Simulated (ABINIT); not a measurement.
# Phonons of SiC

Moissanite 3C (SiC), cubic, space group F4̄3m (No. 216), a = 4.380 Å. The plot shows phonons computed with PBE in ABINIT by density-functional perturbation theory on 4 × 4 × 4 wavevectors, at the computed lattice constants. Acoustic and optical branches have colours of their own. The density of states beside it is slightly smoothed.

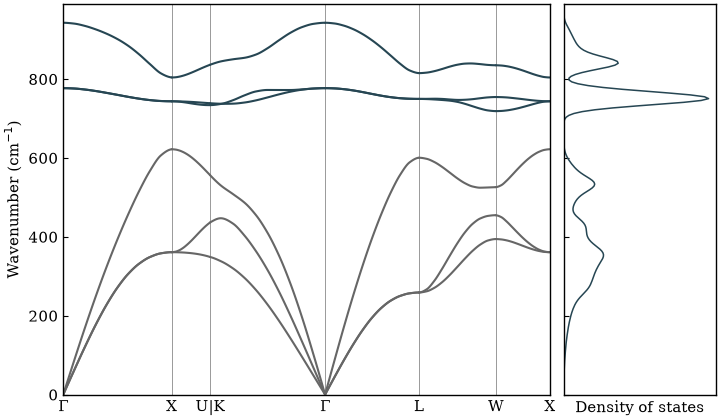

Between 622 and 719 cm⁻¹ there are no modes; this gap parts the acoustic from the optical branches. Half of the modes lie below 622 cm⁻¹, and the density of states is highest near 750 cm⁻¹. Along Γ–X, for example, the two lowest branches coincide: they are the transverse acoustic pair, which reaches 361 cm⁻¹ at X. With these modes the heat capacity at 300 K is 55 % of the Dulong–Petit value.

Measured cost of this study's runs, whether or not they are used above (ABINIT, PBE, SiC, 2 atoms, k-mesh 8×8×8, cutoff 37 Ha), on shared hosts:

| run | q-mesh | hardware | wall time |
| --- | --- | --- | --- |
| single point | – | 4 MPI ranks of Arm Neoverse V2 | 3.4 s |
| phonons by linear response | 4×4×4 | 4 MPI ranks of Arm Neoverse V2 | 11 min |
| phonon dispersion | 4×4×4 | 1 thread of Arm Neoverse V2 | 0.67 s |

Each time is that of one step. Some steps read the files of earlier runs, which need not all be listed here.
